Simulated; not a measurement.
**Monolayer CaHI: images, spectra and barriers**

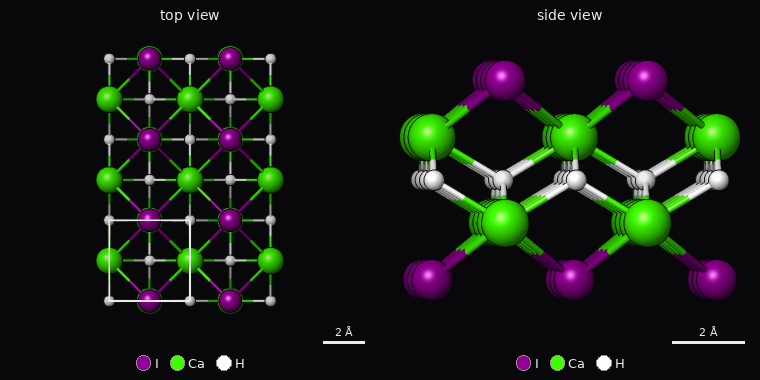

The relaxed structure from above and from the side.

All numbers here come from DFT PBE+D3(BJ), scalar-relativistic, plane waves, PAW. Cutoff 600 eV, 22 × 22 k-points, Gaussian smearing 0.05 eV, dipole correction. No spin polarisation. Spin–orbit coupling is left out; with I it can shift levels and gaps. The semilocal functional makes this wide gap too small, and with it the biases at which current sets in. The run warns that the functional's potential is rough in the thin density of the vacuum, where the tip is; weak contrasts and barriers may feel it.

Tersoff–Hamann simulation (s-wave tip); biases are sample biases. Zero bias is put in the middle of the gap by convention. Bias windows are sharp sums over the levels of the k mesh.

```cif
data_structure
_symmetry_space_group_name_H-M 'P 1'
_symmetry_Int_Tables_number 1
_cell_length_a 3.9755
_cell_length_b 3.9755
_cell_length_c 23.5634
_cell_angle_alpha 90.000
_cell_angle_beta 90.000
_cell_angle_gamma 90.000
_cell_volume 372.40
loop_
_atom_site_label
_atom_site_type_symbol
_atom_site_fract_x
_atom_site_fract_y
_atom_site_fract_z
_atom_site_occupancy
I1 I 0.00000 0.50000 0.38195 1
Ca1 Ca 0.50000 0.00000 0.44936 1
H1 H 0.00000 0.00000 0.50000 1
H2 H 0.50000 0.50000 0.50000 1
Ca2 Ca 0.00000 0.50000 0.55064 1
I2 I 0.50000 0.00000 0.61805 1
```

Part 1: One image

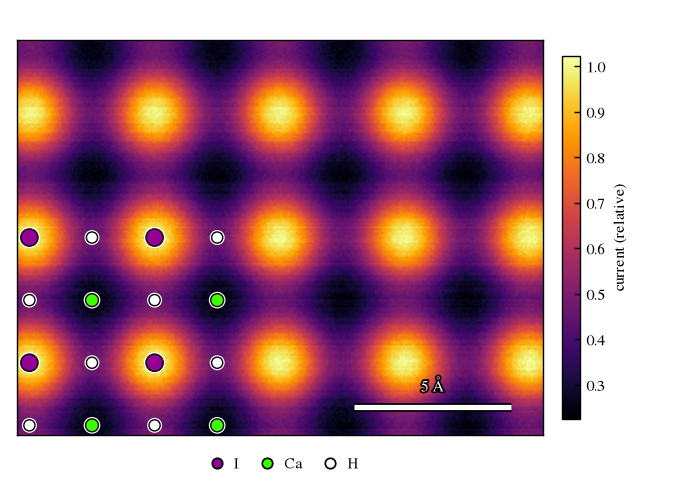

Constant-height image 4.5 Å above the topmost atom of this surface, sample bias −3.10 V. The atoms seen from above are drawn over one corner (deeper ones smaller). Noise was added to mimic a scan.

Question: Assign the bright and dark features to the surface structure.

Answer: The brightest spots lie over the top I atoms; the darkest points are over the sites above the Ca atoms 1.6 Å below the top plane. The brightest point carries 4 times the current of the darkest.

Part 2: Approach curves

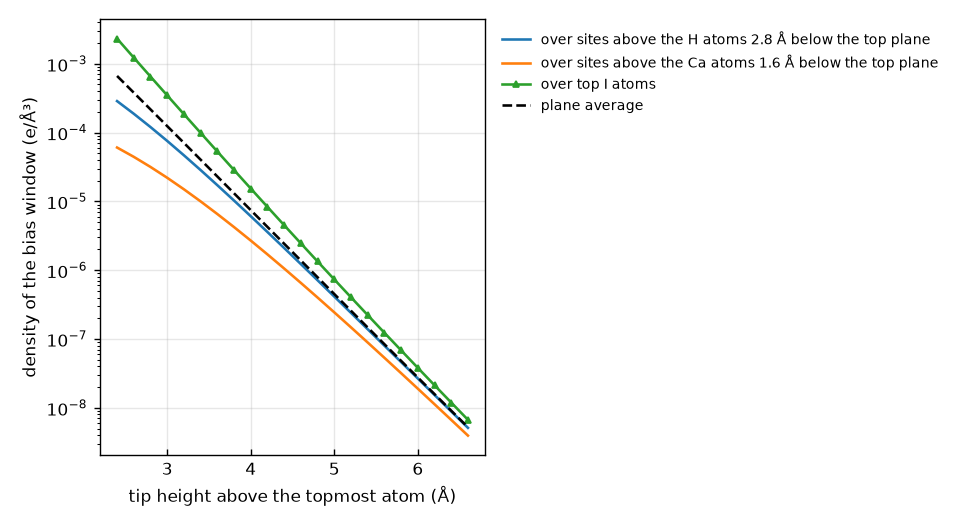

Approach curves over this surface at a sample bias of −2.50 V.

Question: How fast does the current decay, and what apparent barrier height does that imply?

Answer: Near 4 Å the plane average falls as exp(−2.81 z/Å), a factor of 17 per ångström, which gives an apparent barrier of 7.5 eV (0.952 eV Å² times the slope squared). The vacuum level lies 4.53 eV above zero bias. The highest filled states lie 6.45 eV under it. The apparent barrier is above 6.45 eV. At 4 Å the 0.23 eV of states nearest the highest filled state carry 43 % of the density. The value exceeds even the 7.03 eV between the vacuum level and the deepest states of the window, so their depth alone doesn't explain it. States away from the zone centre decay faster, since their momentum along the surface adds to the barrier, and that may account for the rest.

Part 3: Bias series

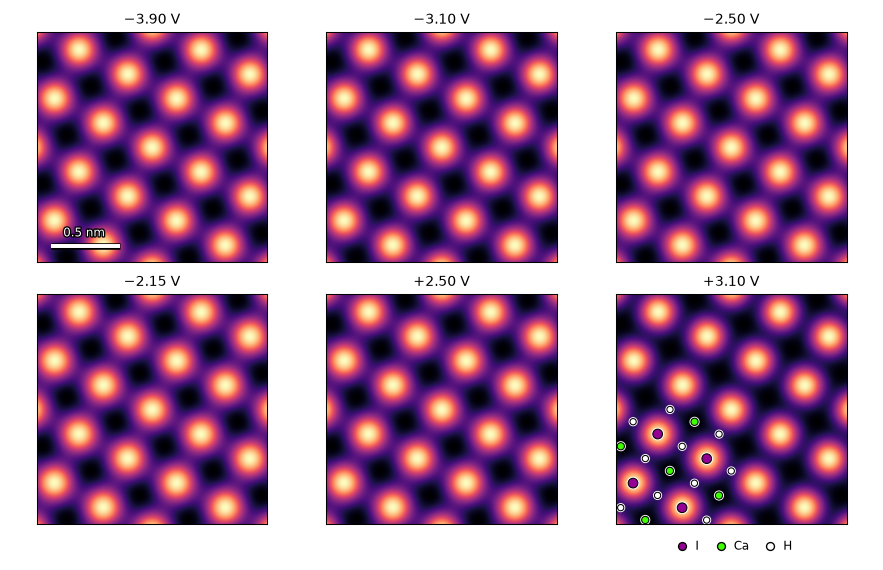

Constant-height images of this surface at 6 sample biases, each on its own colour scale; the last has the atoms seen from above drawn over one corner (deeper ones smaller).

Question: How do the images change with bias?

Answer:
```json
{"bias": "−3.90 V", "height (Å)": "4.0", "bright/dark": "4.7", "brightest over": "top I atoms"}
{"bias": "−3.10 V", "height (Å)": "4.0", "bright/dark": "5.6", "brightest over": "top I atoms"}
{"bias": "−2.50 V", "height (Å)": "4.0", "bright/dark": "5.7", "brightest over": "top I atoms"}
{"bias": "−2.15 V", "height (Å)": "4.0", "bright/dark": "4.2", "brightest over": "top I atoms"}
{"bias": "+2.50 V", "height (Å)": "4.0", "bright/dark": "1.7", "brightest over": "top I atoms"}
{"bias": "+3.10 V", "height (Å)": "4.0", "bright/dark": "1.2", "brightest over": "top I atoms"}
```

The weakest contrasts here depend on the k mesh and on the tip.

On its k mesh the sheet has a gap of 3.83 eV, inside which this model gives no current; semilocal functionals usually make such gaps too small.

Run times: 3 timed runs behind this (inputs of 6 atoms) needed 67 s to 12 min of wall time each, on one thread of Arm Neoverse N1. Among them: PBE+D3(BJ) relaxation, 67 s. Launch command: `dft run input.yaml --threads 1 --pin off --max-ram 2211MiB --backend cpu --events-out ev --progress --plain --runs-dir out`. The hosts were shared, so the times are rough. The program was a development build.
